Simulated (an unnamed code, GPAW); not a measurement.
**Accuracy in the optics of MoS2 (model structure)**

Aim: to see which settings the spectrum of MoS2 (model structure) depends on. The cell was made here by substitution or stacking, whether or not such a phase is known. The cell is first relaxed with the unnamed code.

Method: DFT, LDA, plane-wave PAW (GPAW data sets), scalar-relativistic, RPA, optical limit, in GPAW 26.7.0.

### 1. The starting structure

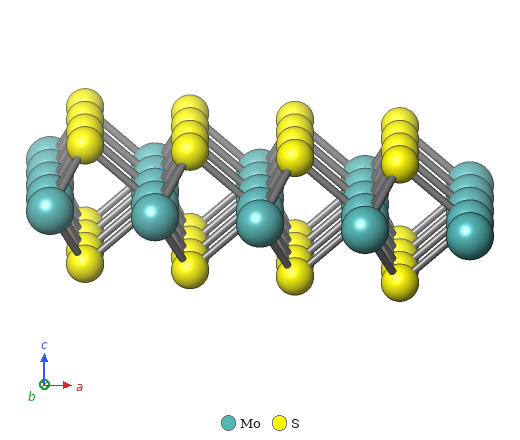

Start, viewed nearly edge on; molybdenum teal, sulfur yellow. 4×4×1 cells are drawn. Bonds to atoms that aren't drawn are left out. Some periodic images of atoms are drawn too.

The cell holds 3 atoms: 1 Mo and 2 S. Cell: a = 3.118 Å, b = 3.118 Å, c = 29.929 Å, α = 90.0°, β = 90.0°, γ = 120.0°. All W replaced by Mo in a single layer of WS2. Vacuum lies along c. The height across the vacuum is the one that the program set for its solve, not the one typed.

### 2. Relaxation

Spectra hang on bond lengths, so the cell is first brought to its minimum.

This step: DFT, LDA, plane-wave PAW, default files, scalar-relativistic, relaxation (unnamed code).

The input, input.yaml:

```yaml
crystal:
  lattice:
    - [3.1184516073, 2.9e-09, 0.0]
    - [-1.5592258061, 2.7006583109, 0.0]
    - [0.0, 0.0, 19.125]
  atoms:
    - { symbol: Mo, position: [0.0, 0.0, 0.5] }
    - { symbol: S, position: [0.3333333333, 0.6666666667, 0.41988193] }
    - { symbol: S, position: [0.3333333333, 0.6666666667, 0.58011807] }
  periodic: [true, true, false]
kpoints:
  mp_grid: { grid: [8, 8, 1] }
scf:
  occupations: { method: fermi_dirac, width: 0.05 }
hamiltonian:
  xc: lda
output:
  forces: true
  stress: true
  write_density: true
  write_potential: true
  elf: true
  volumetric_format: npy
relax:
  f_tol: 0.02
  max_steps: 50
  cell: {}
```

On the command line:

```bash
dft run input.yaml --threads 1 --pin off --max-ram 4096MiB --backend cpu --events-out ev --progress --plain --runs-dir out
```

Numbers of over 12 decimals in the logs are rounded to 6 here.

The program printed:

```text
[...]
F+E_penalty+E_count = -6584.77720083 eV   max|allowed force component| = 3.165e-3 eV/Å   (the final SCF, on the basis selected at the relaxed cell)
  cell:  # Å, volume = 252.2410 Å³
    - [3.119581, 2.865545144158756e-9, 0.0]
    - [-1.559790, 2.701636, 0.0]
    - [0.0, 0.0, 29.929032]
  atoms:
    - { symbol: Mo, position: [-1.2335811382928865e-17, 2.8783559895654794e-17, 0.319506] }
    - { symbol: S, position: [0.333333, 0.666667, 0.267612] }
    - { symbol: S, position: [0.333333, 0.666667, 0.371400] }
[key lines of the parts left out:]
SCF converged after 6 iterations
Free energy (F): -6584.777201 eV
Fermi energy:    -5.221717 eV
P = ½ c Tr σ = 0.0127 N/m
```

Elapsed: 17 s, on 1 thread of Intel Xeon 6975P-C (Granite Rapids), shared host; peak memory 0.43 GiB.

With the open boundary the program solves in a cell lengthened to 29.9 Å along the normal; volumes below are of that cell.

Step by step:

```
step  energy less that of the first step (eV)  largest force component (eV/Å)  volume (Å³)
   1                                   0.0000                          0.4345       252.06
   2                                  -0.0069                          0.1618       250.77
   3                                  -0.0091                          0.0031       252.24
  4*                                  -0.0091                          0.0032       252.24
```

Relaxation steps marked * repeat the geometry before them on a plane-wave basis chosen anew for their cell, so energy and pressure can jump there.

Forces are held to the 12 operations that the run works with; a distortion that breaks them can't arise in this run.

```
cell as run  before  after  change
      a (Å)   3.118  3.120  +0.0 %
      b (Å)   3.118  3.120  +0.0 %
```

The atoms that moved most (Å, along periodic axes as changes of fractional coordinates times the final cell, across vacuum about the mean position):

```
atom     dx     dy      dz  length
  S2  0.000  0.000  -0.021   0.021
  S3  0.000  0.000   0.021   0.021
```

Final coordinates:

```cif
data_structure
_symmetry_space_group_name_H-M 'P 1'
_symmetry_Int_Tables_number 1
_cell_length_a 3.1196
_cell_length_b 3.1196
_cell_length_c 29.9290
_cell_angle_alpha 90.000
_cell_angle_beta 90.000
_cell_angle_gamma 120.000
_cell_volume 252.24
loop_
_atom_site_label
_atom_site_type_symbol
_atom_site_fract_x
_atom_site_fract_y
_atom_site_fract_z
_atom_site_occupancy
Mo1 Mo 0.00000 0.00000 0.31951 1
S2 S 0.33333 0.66667 0.26761 1
S3 S 0.33333 0.66667 0.37140 1
```

The relaxation ends with a largest force component of 0.0032 eV/Å.

### 3. Ground state

The self-consistent density comes first; it also tells whether there is a gap, which decides the occupations and the need for a Drude term.

This step: DFT, LDA, plane-wave PAW (GPAW data sets), scalar-relativistic, ground state (GPAW 26.7.0).

The cell differs from the one that the last finished run ended in (c 29.929 → 19.125 Å).

The input, gs.py:

```python
from ase import Atoms
from ase.dft.bandgap import bandgap
from gpaw import GPAW, PW, FermiDirac

atoms = Atoms(['Mo', 'S', 'S'],
              cell=[[3.119580698446, 0.000000002893, 0.000000000000],
                    [-1.559790351729, 2.701636132563, 0.000000000000],
                    [0.000000000000, 0.000000000000, 19.125000000000]],
              scaled_positions=[[1.000000000000, 0.000000000000, 0.500000000000],
                                [0.333333333333, 0.666666666667, 0.418790318500],
                                [0.333333333333, 0.666666666667, 0.581209681500]],
              pbc=[True, True, False])
atoms.calc = GPAW(mode=PW(400), xc='LDA', kpts={'size': (8, 8, 1), 'gamma': True},
                  occupations=FermiDirac(0.05), maxiter=150, txt='gs.txt')
print('energy (eV)', atoms.get_potential_energy())
print('Fermi level (eV)', atoms.calc.get_fermi_level())
print('valence electrons', atoms.calc.get_number_of_electrons())
print('gap (eV)', bandgap(atoms.calc, output=None)[0])
print('direct gap (eV)', bandgap(atoms.calc, direct=True, output=None)[0])
atoms.calc.write('gs.gpw')
```

On the command line:

```bash
OMP_NUM_THREADS=1 python gs.py
```

The program printed:

```text
__  _  _
 | _ |_)|_||  |
 |__||  | ||/\| - 26.7.0

Versions:
  Python: 3.12.14
  ASE:    3.29.0
  Numpy:  2.5.5
  Scipy:  1.18.1
  Libxc:  7.0.0

Input parameters:
  mode=PW(ecut=400.0),
  kpts=MonkhorstPack(size=(8, 8, 1), gamma=True),
  maxiter=150,
  occupations=Occupations(name='fermi-dirac', width=0.05, fixmagmom=False),
  xc=XC(name='LDA')

Diagonalizing LCAO Hamiltonian
Converting LCAO to pw mode

        S

[...]
|         18 |         4.110 |     0.000 |
|         19 |         4.705 |     0.000 |

Gap: 2.138 eV
Transition (v -> c):
  (s=0, k=0, n=12, [0.00, 0.00, 0.00]) -> (s=0, k=6, n=13, [0.38, 0.38, 0.00])
Direct/indirect transitions are different
Direct gap: 2.164 eV
Transition at: (s=0, k=6, n=12, [0.38, 0.38, 0.00])
vacuum-level: 4.456  # V

--- standard output ---
energy (eV) -24.704290
Fermi level (eV) -0.773097
valence electrons 26.0
gap (eV) 2.137784
direct gap (eV) 2.164125
[key lines of the parts left out:]
Converged in 10 steps
Free energy:     -24.704290
dipole moment: (13.882135, -8.014854, 0.000006)  # |e|*Ang
```

Numbers from this step:

* energy: -24.70 eV
* Fermi energy: -0.7731 eV
* gap on the k-mesh: 2.138 eV
* direct gap on the mesh: 2.164 eV
* electrons: 26

There is a gap, 2.14 eV on this mesh (points off the mesh can give less), so no carriers' term is needed.

### 4. Bands for the response

At the fixed density, many empty bands are solved on the mesh of the response, since the spectrum sums over them.

This step: DFT, LDA, plane-wave PAW (GPAW data sets), scalar-relativistic, bands at fixed density (GPAW 26.7.0).

The input, nscf.py:

```python
from ase.dft.bandgap import bandgap
from gpaw import GPAW, FermiDirac

calc = GPAW('gs.gpw').fixed_density(kpts={'size': (24, 24, 1), 'gamma': True}, nbands=51, convergence={'bands': 45},
                                    occupations=FermiDirac(0.001), txt='nscf.txt')
print('gap (eV)', bandgap(calc, output=None)[0])
print('direct gap (eV)', bandgap(calc, direct=True, output=None)[0])
print('top band over the Fermi level (eV)', min(calc.get_eigenvalues(kpt=k)[44] for k in range(len(calc.get_ibz_k_points()))) - calc.get_fermi_level())
calc.write('full.gpw', mode='all')
```

On the command line:

```bash
OMP_NUM_THREADS=1 python nscf.py
```

The program printed:

```text
Diagonalizing LCAO Hamiltonian
Converting LCAO to pw mode
convergence criteria:
- Maximum integral of absolute [eigenst]ate change: 4e-08 eV^2 / valence electron
maximum number of iterations: 150

SCF iterations
|iter     |      energy | eigst |  dens |
|iter:   1||             | +3.32 |       |
|iter:   2||             | +2.03 |       |
|iter:   3||             | +1.13 |       |
[...]
|iter:  14||             | -6.87 |       |
|iter:  15||             | -7.22 |       |
|iter:  16||             | -7.56c|       |
SCF steps: 16
  __  _  _
 | _ |_)|_||  |
 |__||  | ||/\| - 26.7.0

Versions:
  Python: 3.12.14
  ASE:    3.29.0
  Numpy:  2.5.5
  Scipy:  1.18.1
  Libxc:  7.0.0

Input parameters:
  mode=PW(ecut=400.0),
  convergence={'bands': 45},
  gpts=array([15, 15, 90]),
  kpts=MonkhorstPack(size=(24, 24, 1), gamma=True),
  maxiter=150,
  nbands=51,
  occupations=Occupations(name='fermi-dirac', width=0.001, fixmagmom=False),
  parallel={},
  xc=XC(name='LDA')

--- standard output ---
gap (eV) 1.848285
direct gap (eV) 1.848285
top band over the Fermi level (eV) 17.645767
```

This step gave:

| Item | Value |
| --- | --- |
| gap on the k-mesh | 1.848 eV |
| direct gap on the mesh | 1.848 eV |

### 5. Dielectric function, RPA

Local fields let the induced charge screen the field inside the cell, which as a rule lowers ε, most along directions where the density is uneven.

This step: DFT, LDA, plane-wave PAW (GPAW data sets), scalar-relativistic, RPA, optical limit (GPAW 26.7.0).

The input, df.py:

```python
from gpaw.response.df import DielectricFunction

df = DielectricFunction('full.gpw', frequencies={'type': 'nonlinear', 'domega0': 0.03, 'omega2': 8},
                        ecut=50,
                        eta=0.15,
                        nbands=45,
                        truncation='2D',
                        txt='df.txt')
for direction in ['x', 'z']:
    df.get_polarizability(xc='RPA', direction=direction, filename=f'df_{direction}.csv')
```

On the command line:

```bash
OMP_NUM_THREADS=1 python df.py
```

The program printed:

```text
Using integrator: PointIntegrator
NonLinearFrequencyDescriptor(from 0.000 to 86.247 eV, 527 points)
Nonperiodic BCs:  [False False  True]
Using integrator: PointIntegrator
NonLinearFrequencyDescriptor(from 0.000 to 86.247 eV, 527 points)
Nonperiodic BCs:  [False False  True]

Calculating chi0 body with:
    Ground state adapter containing:
    Number of spins: 1
    Number of kpoints: 576
    Number of irreducible kpoints: 61
    Number of completely occupied states: 13
    Number of partially occupied states: 13

    Linear response parametrization:
    q_c: [0.0, 0.0, 0.0]
[...]
Calculating chi0 optical extensions with:
    Ground state adapter containing:
    Number of spins: 1
    Number of kpoints: 576
    Number of irreducible kpoints: 61
    Number of completely occupied states: 13
    Number of partially occupied states: 13

    Linear response parametrization:
    Number of frequency points: 527
    Planewave cutoff: 50.0
    Number of bands: 45
    Number of planewaves: 125
    Broadening (eta): 0.15
Integrating chi0 head and wings.

Symmetries of q_c:
    Direct symmetries (Uq -> q): 12
    Indirect symmetries (TUq -> q): 12
In total 24 allowed symmetries.

61 groups of equivalent kpoints. 89.409722% reduction.

Integral kind: spectral function wings
```

Read-outs, printed or worked out from the files:

| Item | Value |
| --- | --- |
| static polarisability along x | 6.008 Å |
| strongest absorbance peak | 2.992 eV |
| peak absorbance | 17.64 % |

The absorbance of the free sheet, E ∥ x has structure finer than the step of the table below, so its rows give means over 1 eV, whole bins alone (the curve runs from 0 to 17.6 eV). Peaks (eV: height): 3.0: 17.6, 4.4: 16.4, 6.5: 13.4, 10.9: 13.8.

Values under the direct gap are tails of Lorentzian lines. Table of absorbance of the free sheet, E ∥ x by photon energy; means over each step:

```
photon energy (eV)  absorbance of the free sheet, E ∥ x (%)
                 1                                    0.155
                 2                                     2.69
                 3                                     14.9
                 4                                     15.6
                 5                                     13.7
                 6                                     12.2
                 7                                     10.4
                 8                                     7.33
                 9                                     7.40
                10                                     9.18
                11                                     12.9
                12                                     9.91
                13                                     8.06
                14                                     7.63
                15                                     6.36
                16                                     5.46
                17                                     4.08
```

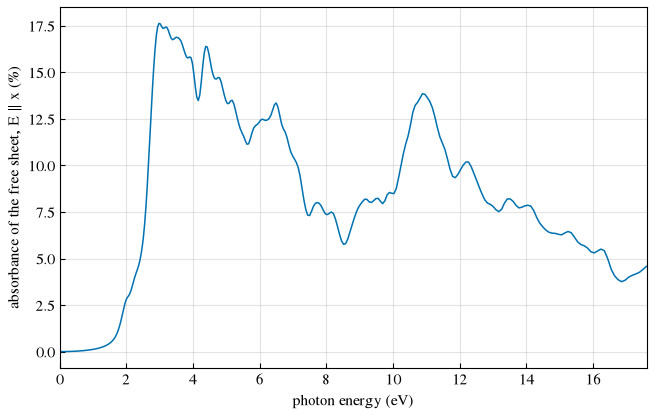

Absorbance of the free sheet, E ∥ x, plotted against photon energy.

### 6. Fewer bands

Against step 5, at the same geometry, the band count changes.

How many empty bands does the window need?

df.py, as its differences from that of step 5:

```diff
@@ -5,6 +5,6 @@
                         eta=0.15,
-                        nbands=45,
+                        nbands=23,
                         truncation='2D',
                         txt='df.txt')
-for direction in ['x', 'z']:
+for direction in ['x']:
     df.get_polarizability(xc='RPA', direction=direction, filename=f'df_{direction}.csv')
```

On the command line:

```bash
OMP_NUM_THREADS=1 python df.py
```

The program printed:

```text
Using integrator: PointIntegrator
NonLinearFrequencyDescriptor(from 0.000 to 72.933 eV, 510 points)
Nonperiodic BCs:  [False False  True]
Using integrator: PointIntegrator
NonLinearFrequencyDescriptor(from 0.000 to 72.933 eV, 510 points)
Nonperiodic BCs:  [False False  True]

Calculating chi0 body with:
    Ground state adapter containing:
    Number of spins: 1
    Number of kpoints: 576
    Number of irreducible kpoints: 61
    Number of completely occupied states: 13
    Number of partially occupied states: 13

    Linear response parametrization:
    q_c: [0.0, 0.0, 0.0]
[...]
Calculating chi0 optical extensions with:
    Ground state adapter containing:
    Number of spins: 1
    Number of kpoints: 576
    Number of irreducible kpoints: 61
    Number of completely occupied states: 13
    Number of partially occupied states: 13

    Linear response parametrization:
    Number of frequency points: 510
    Planewave cutoff: 50.0
    Number of bands: 23
    Number of planewaves: 125
    Broadening (eta): 0.15
Integrating chi0 head and wings.

Symmetries of q_c:
    Direct symmetries (Uq -> q): 12
    Indirect symmetries (TUq -> q): 12
In total 24 allowed symmetries.

61 groups of equivalent kpoints. 89.409722% reduction.

Integral kind: spectral function wings
```

Read-outs, printed or worked out from the files:

```
static polarisability along x : 5.840 Å
strongest absorbance peak     : 3.000 eV
peak absorbance               : 17.58 %
```

The runs together. The absorbance of the free sheet by photon energy; read off at these points:

```
photon energy (eV)  base run (%)  fewer bands (%)
               0.0             0                0
               1.0         0.120            0.119
               2.0          2.81             2.76
               3.0          17.6             17.6
               4.0          15.2             15.3
               4.4          16.4             16.4
               5.0          13.4             13.5
               6.0          12.4                -
               6.5          13.3                -
               7.0          10.5                -
               8.0          7.38                -
               9.0          7.85                -
              10.0          8.49                -
              11.0          13.7                -
              12.0          9.70                -
              13.0          7.79                -
              14.0          7.85                -
              15.0          6.29                -
              16.0          5.32                -
              17.0          3.90                -
```

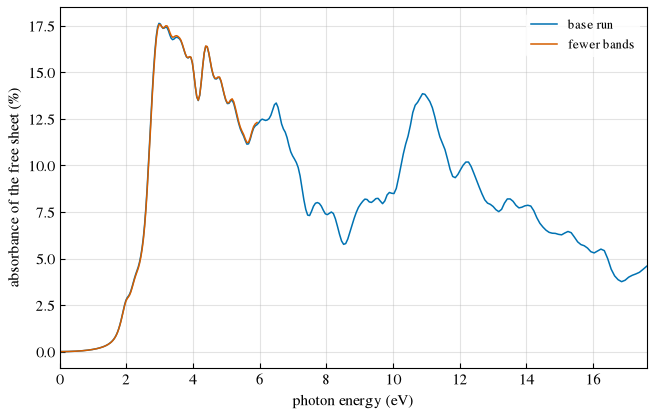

Absorbance of the free sheet, plotted against photon energy.

The static polarisability goes from 6.01 to 5.84 Å and the strongest peak goes from 2.99 to 3.00 eV.

### 7. Local-field cutoff, 130 eV

Local fields come from the short-wavelength part of the response; the cutoff sets how many plane waves describe it.

The input, df.py:

```python
from gpaw.response.df import DielectricFunction

df = DielectricFunction('full.gpw', frequencies={'type': 'nonlinear', 'domega0': 0.03, 'omega2': 8},
                        ecut=130,
                        eta=0.15,
                        nbands=45,
                        truncation='2D',
                        txt='df.txt')
for direction in ['z']:
    df.get_polarizability(xc='RPA', direction=direction, filename=f'df_{direction}.csv')
```

On the command line:

```bash
OMP_NUM_THREADS=1 python df.py
```

The program printed:

```text
Using integrator: PointIntegrator
NonLinearFrequencyDescriptor(from 0.000 to 86.247 eV, 527 points)
Nonperiodic BCs:  [False False  True]
Using integrator: PointIntegrator
NonLinearFrequencyDescriptor(from 0.000 to 86.247 eV, 527 points)
Nonperiodic BCs:  [False False  True]

Calculating chi0 body with:
    Ground state adapter containing:
    Number of spins: 1
    Number of kpoints: 576
    Number of irreducible kpoints: 61
    Number of completely occupied states: 13
    Number of partially occupied states: 13

    Linear response parametrization:
    q_c: [0.0, 0.0, 0.0]
[...]
Calculating chi0 optical extensions with:
    Ground state adapter containing:
    Number of spins: 1
    Number of kpoints: 576
    Number of irreducible kpoints: 61
    Number of completely occupied states: 13
    Number of partially occupied states: 13

    Linear response parametrization:
    Number of frequency points: 527
    Planewave cutoff: 130.0
    Number of bands: 45
    Number of planewaves: 509
    Broadening (eta): 0.15
Integrating chi0 head and wings.

Symmetries of q_c:
    Direct symmetries (Uq -> q): 12
    Indirect symmetries (TUq -> q): 12
In total 24 allowed symmetries.

61 groups of equivalent kpoints. 89.409722% reduction.

Integral kind: spectral function wings
```

The runs together. Im polarisability per area against photon energy; read off at these points:

```
photon energy (eV)  base run (Å)  local-field cutoff, 130 eV (Å)
               0.0             0                               0
               2.0       0.00107                         0.00105
               4.0        0.0118                          0.0117
               6.0        0.0321                          0.0326
               8.0        0.0632                          0.0620
               9.1        0.0956                          0.0931
              10.0        0.0785                          0.0770
              12.0         0.102                           0.103
              14.0         0.123                           0.124
              16.0         0.201                           0.203
```

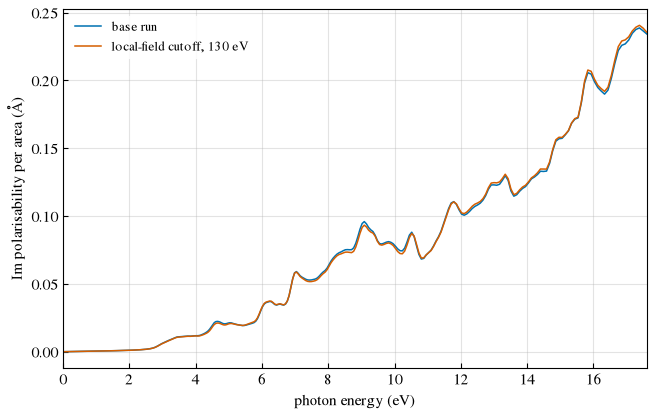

Im polarisability per area, plotted against photon energy.

The Im polarisability per area (base run) has a distinct peak at 9.09 eV. 

(Part 1 of 2 ends here.)

[Machine, clock and banner lines and Python warnings are left out of the logs.]

[Logs are printed without paths, hosts, clocks, repeated set-up lines and the standing remarks that a program may print on its own settings, such as how far it seeks lower states.]

[Hosts, paths, dates, database ids (printed as entryN), source tags and the programs' standing remarks are cut or masked in the printed files.]
